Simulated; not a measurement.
**Single-point calculation, with input and output: ThGa₂**

System: ThGa₂ (I4₁/amd, 6 atoms in the cell).
Method: DFT PBEsol, scalar-relativistic, plane waves, PAW, no spin polarisation.

The structure derives from an entry of the Crystallography Open Database. Figures and captions count atoms from 1; the log counts them from 0 in places.

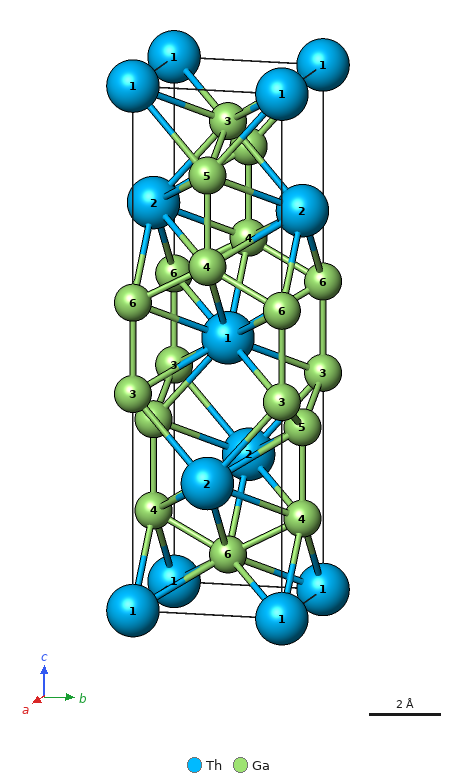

Fig. 1: The structure as given in the input (ball-and-stick view of the cell 2 times as large as that of the calculation, set on its symmetry axes, seen slightly off an axis; atoms are numbered from 1 in the order of the input). Near neighbours in the crystal (not all of them lie inside the picture): Th has 12 Ga at 3.29 to 3.36 Å; Ga has 3 Ga at 2.47 to 2.63 Å and 6 Th at 3.29 to 3.36 Å.

### The input
```yaml
crystal:
  lattice:
    - [-2.1835943501, 2.1835943501, 7.5603797772]
    - [2.1835943501, -2.1835943501, 7.5603797772]
    - [2.1835943501, 2.1835943501, -7.5603797772]
  atoms:
    - { symbol: Th, position: [0.0, 0.0, 0.0] }
    - { symbol: Th, position: [0.75, 0.25, 0.5] }
    - { symbol: Ga, position: [0.413, 0.413, 0.0] }
    - { symbol: Ga, position: [0.163, 0.663, 0.5] }
    - { symbol: Ga, position: [0.337, 0.837, 0.5] }
    - { symbol: Ga, position: [0.587, 0.587, 0.0] }
basis:
  ecutwfc: 420
  ecutrho_ratio: 4
kpoints:
  mp_grid: { grid: [6, 6, 6] }
hamiltonian:
  xc: pbesol
scf:
  occupations: { method: gaussian, width: 0.05 }
output:
  forces: true
  stress: true
  eigenvalues: true
```

Hardware: 4 threads of Arm Neoverse V2, 24 GiB of memory available, shared host.

Launched with:
```bash
dft run input.yaml --threads 4 --pin off --max-ram 8192MiB --backend cpu --events-out ev --progress --plain --runs-dir out
```

### What the program printed
```
basis.fft_grid_basis auto: the FFT boxes are laid along the combinations [[1, 0, 1], [0, 1, 1], [0, 0, 1]] of the cell's own vectors, 4.367, 4.367 and 8.167 Å long. The dense box has 30×30×60 points. Along the cell's own vectors, as sized, it would have 60×60×60, 4.00 times as many. Of the 16 symmetry operations that the crystal satisfies within crystal.symmetry.tolerance (time reversal apart; of a slab, those that keep its plane) the dense box along the cell's own vectors carries 16, and the one as laid loses 14 of those. basis.fft_grid_basis: typed keeps the cell's own vectors: state it where this run's energies or levels are differenced outside the engine with another run's, or held beside a run that keeps those vectors.
Engine: dft, aarch64-unknown-linux-gnu
Pseudopotentials: kind: paw
Pseudopotential: Th, paw, valence charge 12, recommended cutoff 420 eV (normal), Th.paw
Pseudopotential: Ga, paw, valence charge 13, recommended cutoff 420 eV (normal), Ga.paw
Functional definition: PBEsol
  exchange = pbesol_x
  correlation = pbesol_c
Crystal: 6 atoms, lattice volume = 144.194 Å³
Basis set: ecut = 420 eV, 2849 PW (Γ), FFT grids on a1+a3, a2+a3, a3, exchange–correlation on 60×60×120 points (8 copies of the dense FFT grid, shifted against one another)
Bands: 46, of which v1, the nominal top of the filled ones, is band 38 counted from 1 (37 counted from 0)
Symmetry: 16 space group operations
Space group: I41/amd (ITA 141), of the structure as read, at distance tolerance 5.2e-5 Å
k-points: 30 of 216
Non-local potential: Th, projectors of the file, l = 0: 3, l = 1: 2, l = 2: 2, l = 3: 3
Non-local potential: Ga, projectors of the file, l = 0: 2, l = 1: 2, l = 2: 3, l = 3: 1
PAW form: soft (Blöchl's): semilocal exchange-correlation on the pseudo side does not see the compensation charge
PAW frozen core: Th, regenerated for the run's functional, and the local potential with it (the file was generated under x = pbe(κ = 0.804, μ = 0.2195149727645171), c = pbe(β = 0.06672455060314922))
PAW frozen core: Ga, regenerated for the run's functional, and the local potential with it (the file was generated under x = pbe(κ = 0.804, μ = 0.2195149727645171), c = pbe(β = 0.06672455060314922))
PAW one-centre angular grid: Th, 590 points (default); XC on 64 Gauss nodes
PAW one-centre angular grid: Ga, 590 points (default); XC on 64 Gauss nodes
Initial density: superposition of atomic densities (neutral atoms: chi_scale 0, normalization atom), corrected by the library's trained network
Initial wavefunctions: pseudopotential atomic-orbital guess
Functional: x = pbesol(κ = 0.804, μ = 0.12345679012345678), c = pbesol(β = 0.046)
SCF iter   1: F=—  HF=-41088.522119 eV  |F-HF|=—  |Δ(HF+E_count)|=         —  Δρ=2.92e-3  dr2=1.03e-2  ethr=1.77e-3  ⟨swp⟩=5.2  Hψ=5395  notcnv=0
preconditioner: auto → Kerker (q_TF=auto, 2.452 Å⁻¹)  [metal: Δε(μ)=0.019 eV  Ē_g=13.190 eV  σ=0.050 eV  W_gap=0.21  n_scr=32 (ndim 8)  ℏωp=26.2 eV  f_vac=0.000  D(μ)=3.41/eV (n_scr^D=24)]
SCF iter   2: F=—  HF=-41088.518603 eV  |F-HF|=—  |Δ(HF+E_count)|=   3.52e-3  Δρ=1.51e-3  dr2=2.97e-3  ethr=1.35e-5  ⟨swp⟩=2.2  Hψ=2849  notcnv=0  defer=6
SCF iter   3: F=—  HF=-41088.518384 eV  |F-HF|=—  |Δ(HF+E_count)|=   2.19e-4  Δρ=8.43e-4  dr2=1.19e-3  ethr=3.91e-6  ⟨swp⟩=2.0  Hψ=2186  notcnv=0  defer=6
SCF iter   4: F=—  HF=-41088.518138 eV  |F-HF|=—  |Δ(HF+E_count)|=   2.46e-4  Δρ=1.75e-4  dr2=5.37e-5  ethr=1.57e-6  ⟨swp⟩=2.8  Hψ=2349  notcnv=0  defer=6
SCF iter   5: F=—  HF=-41088.518135 eV  |F-HF|=—  |Δ(HF+E_count)|=   2.76e-6  Δρ=5.39e-5  dr2=2.26e-6  ethr=7.07e-8  ⟨swp⟩=2.0  Hψ=2189  notcnv=0  defer=6
SCF iter   6: F=—  HF=-41088.518135 eV  |F-HF|=—  |Δ(HF+E_count)|=   5.84e-7  Δρ=1.51e-5  dr2=3.99e-7  ethr=2.98e-9  ⟨swp⟩=2.0  Hψ=2433  notcnv=0  defer=6
SCF iter   7: F=-41088.518135 eV  HF=-41088.518135 eV  |F-HF|=5.58e-9  |Δ(HF+E_count)|=  9.68e-10  Δρ=3.25e-6  dr2=1.46e-8  ethr=1.32e-10  ⟨swp⟩=11.4  Hψ=6510  notcnv=0
SCF 1 converged in 7 iterations: F = -41088.518135 eV  dr2 = 1.46e-8
  greatest PAW one-centre occupation: 0.994 electrons in one spin orbital (limit 2), on the Ga atom at site 5 (counted from 0), in its partial waves of l = 2
SCF converged after 7 iterations
Free energy (F): -41088.518135 eV
Harris-Foulkes:  -41088.518135 eV  (|F-HF|=5.58e-9)
Internal energy: -41088.513805 eV  (E = F + TS)
E sigma→0 (E₀):  -41088.515970 eV
Entropy (-TS):   -0.004330 eV (-0.722 meV/atom)
Fermi energy:    11.857128 eV
--- Per-component energies (eV) ---
  E_band       = -130.577802
  E_kinetic    = 904.425712
  E_local      = -8739.413717  (includes V_loc(G=0)·N_el)
  E_nonlocal   = 2010.958812
  E_hartree    = 4003.395378
  E_xc         = -1045.649756
  E_vxc        = -587.346500  (∫ρ·V_xc dr)
  E_paw        = -31536.337603  (= ΣΔE_a)
  E_vpaw       = -1725.996534  (= ΣTr[D̂ρ^β])
  E_aug_tail   = -0.000506  (compensation charges beyond the density's cutoff)
  E_ewald      = -6689.618693
  E_core_change = 3.726569  (= ΣΔE_core)
  E_smearing   = -0.004330  (= −TS)
  E_closure    = -0.000000  (closes the sum)
  Σ components = -41088.518135   (vs F -41088.518135, Δ=0.00e0)
--- Forces (eV/Å), atoms counted from 1 ---
  atom   1  Th    -0.00000000     0.00000000     0.00000000
  atom   2  Th     0.00000000    -0.00000000     0.00000000
  atom   3  Ga     0.00000000    -0.00000000     0.66235549
  atom   4  Ga     0.00000000     0.00000000     0.66235549
  atom   5  Ga     0.00000000    -0.00000000    -0.66235549
  atom   6  Ga     0.00000000    -0.00000000    -0.66235549
  max |Σ_I F_I| component: 1.04e-17 eV/Å
--- Stress (GPa, compression-positive) ---
       -7.936631       0.000000       0.000000
        0.000000      -7.936631       0.000000
        0.000000      -0.000000     -10.185787
  P = ⅓ Tr σ = -8.6863 GPa (-86.863 kbar)
--- Band table (eV; the first three rows and the last of 30) ---
  k-point 0: bands = ["-28.3075", "-28.2968", "-6.2926", "-6.0048", "-6.0048", "-5.9841", "-5.9841", "-5.9366", "-3.0216", "-2.9949", "-2.9936", "-2.9936", "-2.9742", "-2.9278", "-2.9048", "-2.8735", "-2.8200", "-2.8200", "-2.7713", "-2.7178", "-2.7178", "-2.6482", "-2.6482", "-2.6345", "-2.6180", "-2.6169", "-2.6148", "-2.5971", "2.2977", "4.7539", "5.5900", "10.1960", "10.2499", "10.2499", "10.6634", "10.7939", "10.7939", "11.1950", "11.7610", "12.0950", "12.4797", "12.9699", "12.9699", "13.1630", "13.1630", "13.3729"]
  k-point 1: bands = ["-28.3040", "-28.2948", "-6.2496", "-6.0707", "-6.0632", "-6.0622", "-6.0361", "-5.9337", "-3.0830", "-3.0325", "-3.0193", "-3.0090", "-2.9336", "-2.9021", "-2.8976", "-2.8827", "-2.8171", "-2.8154", "-2.7314", "-2.7290", "-2.7009", "-2.6710", "-2.6421", "-2.6211", "-2.6154", "-2.6097", "-2.6020", "-2.5586", "2.8277", "4.7772", "5.9650", "8.7208", "8.9237", "9.5361", "10.8425", "10.9213", "11.7142", "11.7218", "11.8504", "12.1561", "12.2386", "12.7418", "13.1297", "13.2933", "13.3349", "13.3417"]
  k-point 2: bands = ["-28.2966", "-28.2914", "-6.2009", "-6.1808", "-6.1764", "-6.1582", "-6.0955", "-5.9643", "-3.1170", "-3.0799", "-3.0786", "-3.0652", "-2.9009", "-2.8767", "-2.8760", "-2.8613", "-2.8252", "-2.8129", "-2.7112", "-2.6975", "-2.6798", "-2.6698", "-2.6653", "-2.6398", "-2.5719", "-2.5700", "-2.5691", "-2.5187", "3.8264", "5.1560", "5.3443", "7.7273", "8.7770", "8.9288", "9.9784", "10.7407", "11.0419", "11.0626", "12.2949", "12.7523", "12.8347", "13.2727", "13.2882", "13.4404", "13.4700", "13.5210"]
  k-point 29: bands = ["-28.3021", "-28.3021", "-6.1209", "-6.1209", "-6.0195", "-6.0195", "-5.9694", "-5.9694", "-2.9978", "-2.9978", "-2.9854", "-2.9854", "-2.9685", "-2.9685", "-2.9167", "-2.9167", "-2.7742", "-2.7742", "-2.7597", "-2.7597", "-2.6683", "-2.6683", "-2.6477", "-2.6477", "-2.6243", "-2.6243", "-2.6117", "-2.6117", "3.1040", "3.1040", "7.9631", "7.9631", "10.2160", "10.2160", "10.3995", "10.3995", "10.8145", "10.8145", "12.7292", "12.7292", "12.7805", "12.7805", "13.3095", "13.3095", "13.3685", "13.3685"]
```

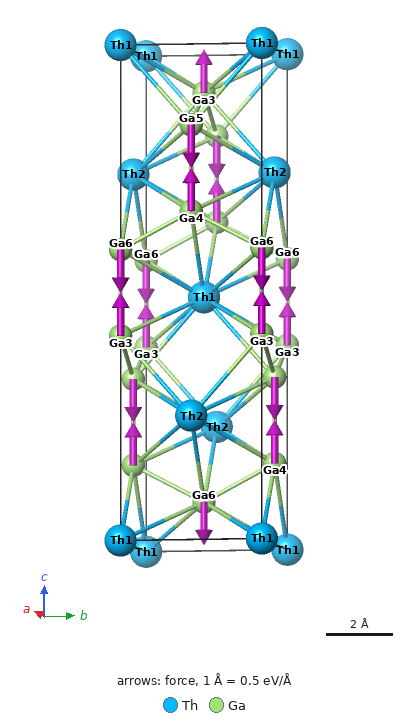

Fig. 2: Forces on the atoms as pink arrows (ball-and-stick view of the cell 2 times as large as that of the calculation, set on its symmetry axes, seen at an oblique angle; atoms are numbered from 1 in the order of the input). The largest act on all 4 Ga atoms (0.66 eV/Å). The geometry is not a stationary point of this energy.

### Key numbers

| quantity | value |
| --- | --- |
| outcome | converged |
| space group (tolerance 0.01 Å) | I4₁/amd (141) |
| electrons treated | 76 |
| free energy | −41088.5181 eV |
| Fermi energy | 11.857 eV |
| gap on the k-point mesh | none (metallic) |
| pressure | −8.69 GPa |
| largest force (length of the vector) | 0.662 eV/Å |
| wall time | 2.8 s (CPU time 11 s) |
| peak memory | 0.58 GiB |

### Notes

Spin–orbit coupling is left out, which matters for Th. The cell is under a tension of 8.7 GPa at this level, so it is not at its equilibrium volume.
